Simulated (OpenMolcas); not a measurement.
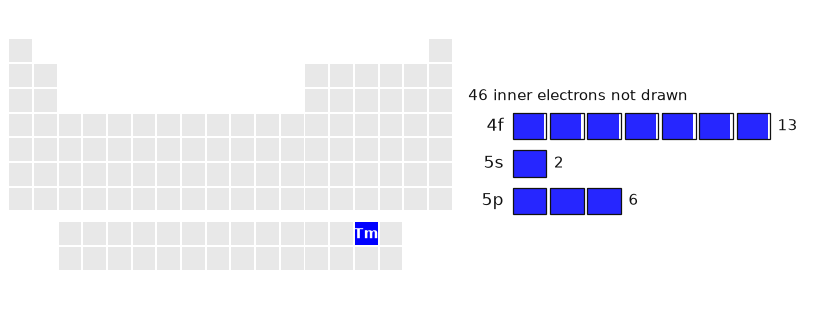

*Left, the place of thulium in the periodic table; right, the outer shells of the leading configuration of the lowest level: a box for each of the 2l + 1 orbitals, shaded by the share of the shell that is filled, with the electron count at the right.*

**Multiconfigurational calculation, with input and output: Tm²⁺**

- system: Tm²⁺, among 6 point charges of −1.5 e at 2.84 Å, octahedron (Oh), whose field is part of the energies.
- method: state-averaged SS-CASPT2, IPEA shift 0.25, imaginary shift 0.1 hartree, closed shells 5s 5p correlated, active space 13 electrons in the shell 4f, basis ANO-RCC-VDZP, DKH2 scalar Hamiltonian, spin-orbit coupling by RASSI with atomic mean-field integrals (OpenMolcas)

**Summary**

- outcome: converged
- energy of the lowest spin-free term: −13558.46927 hartree
- energy of the lowest spin-orbit level: −13558.48654 hartree
- CASPT2 correlation energy: −1.0167 hartree
- largest spread among components of a term: 12.6 cm⁻¹
- lowest reference weight: 0.863
- hardware: 1 CPU thread, shared host
- wall time: 1.4 s

**Remarks**

Limits: point charges have no covalency.

**Input**
```
&GATEWAY
Coord
1

Tm 0.0 0.0 0.0
Basis=ANO-RCC-VDZP
Group=XYZ
NoMove
AngMom=0.0 0.0 0.0
AMFI
XField
3 Angstrom 0
2.840000 0.000000 0.000000 -1.500000
0.000000 2.840000 0.000000 -1.500000
0.000000 0.000000 2.840000 -1.500000
&SEWARD
&RASSCF
FileOrb=start.orb
Symmetry=2
Spin=2
nActEl=13 0 0
Inactive=15 12
Ras2=0 7
CIRoot=7 7 1
SDav=7
CIMx=300
Iter=120 100
PrWF=0.3
OrbListing=Nothing
MaxOrb=0
>>> COPY $Project.JobIph JOB001
&RASSI
NrOfJobIphs=1 7
1 2 3 4 5 6 7
IphNames
JOB001
EJob
SpinOrbit
DIPRint=1.0
SOCoupling=1000.0
Subsets=2
Property=9
'ANGMOM' 1 'ANGMOM' 2 'ANGMOM' 3 'MLTPL  1' 1 'MLTPL  1' 2 'MLTPL  1' 3
'AMFI' 1 'AMFI' 2 'AMFI' 3
SOProperty=3
'ANGMOM' 1 'ANGMOM' 2 'ANGMOM' 3
>>> COPY JOB001 $Project.JobIph
&CASPT2
Multistate=7 1 2 3 4 5 6 7
NoMult
Frozen=14 9
IPEA=0.25
Imaginary=0.1
MaxIter=60
WThr=0.0 0.3 0.05
PrWF=0.5
NoMix
```

The file start.orb holds starting orbitals from an earlier step. A driver script formed the levels outside the program, from RASSI's spin-orbit matrix and the CASPT2 energies (for multi-state variants, the effective Hamiltonian), averaged over the components of each term or state. The log and the time are those of the CASPT2 step.

Command:
```bash
OMP_NUM_THREADS=1 MOLCAS_MEM=2252 MOLCAS_PROJECT=a pymolcas a.inp > a.log  # once for each step of the input, in one work folder
```

**Output (extracts)**
```
--- CASPT2 ---
Orbital specifications:
      -----------------------

      Symmetry species                           1   2
                                                ag  au
      Frozen orbitals                           14   9
      Inactive orbitals                          1   3
      Active orbitals                            0   7
      Secondary orbitals                        21  13
      Deleted orbitals                           0   0
      Number of basis functions                 36  32
Type of calculation                        SS-CASPT2
      Fock operator                              state-specific
      IPEA shift                                 0.25
      Real shift                                 0.00
      Imaginary shift                            0.10
      The input orbitals will be transformed to quasi-canonical
Reference energy:      -13557.4525893496
      E2 (Non-variational):      -1.0163883168
      Shift correction:          -0.0003260301
      E2 (Variational):          -1.0167143469
      Total energy:          -13558.4693036965
      Residual norm:              0.0000000421
      Reference weight:           0.86287
      Contributions to the CASPT2 correlation energy
      Active & Virtual Only:         -0.5626447907
      One Inactive Excited:          -0.3088821622
      Two Inactive Excited:          -0.1448613639
Reference energy:      -13557.4525893496
      E2 (Non-variational):      -1.0163447800
      Shift correction:          -0.0003254147
      E2 (Variational):          -1.0166701948
      Total energy:          -13558.4692595444
      Residual norm:              0.0000000347
      Reference weight:           0.86289
      Contributions to the CASPT2 correlation energy
      Active & Virtual Only:         -0.5626231125
      One Inactive Excited:          -0.3088517867
      Two Inactive Excited:          -0.1448698808
::    CASPT2 Root  1     Total energy: -13558.46930370
::    CASPT2 Root  2     Total energy: -13558.46925954
::    CASPT2 Root  3     Total energy: -13558.46924625
::    CASPT2 Root  4     Total energy: -13558.46878338
::    CASPT2 Root  5     Total energy: -13558.46876260
::    CASPT2 Root  6     Total energy: -13558.46873992
::    CASPT2 Root  7     Total energy: -13558.46761923
```

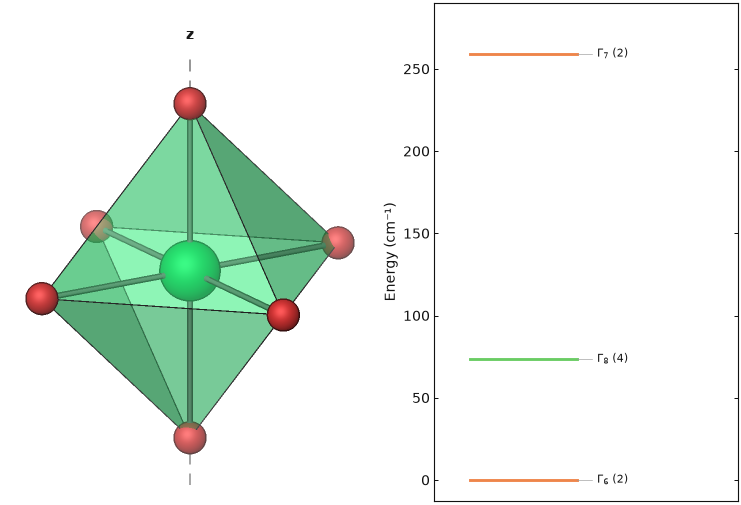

*Tm²⁺ (4f¹³) among 6 point charges of −1.5 e at 2.84 Å, arranged as: octahedron (Oh), with its levels. Labels give the representation in O, Td, D4 or D3 as the site allows (double group for half-integer spin) where it could be assigned and, in brackets, the degeneracy; spin-free states, where drawn, share the zero of the spin-orbit levels.*

The ground level is Γ₆, a Kramers doublet, 100 % from states of spin multiplicity 2, effective J = 3.50, with |mJ| = 1/2 the largest share (58 %). Its principal g values are 2.67, 2.67 and 2.67, isotropic. The next level lies at 73 cm⁻¹ (Γ₈). The lowest J multiplet spreads over 259 cm⁻¹.
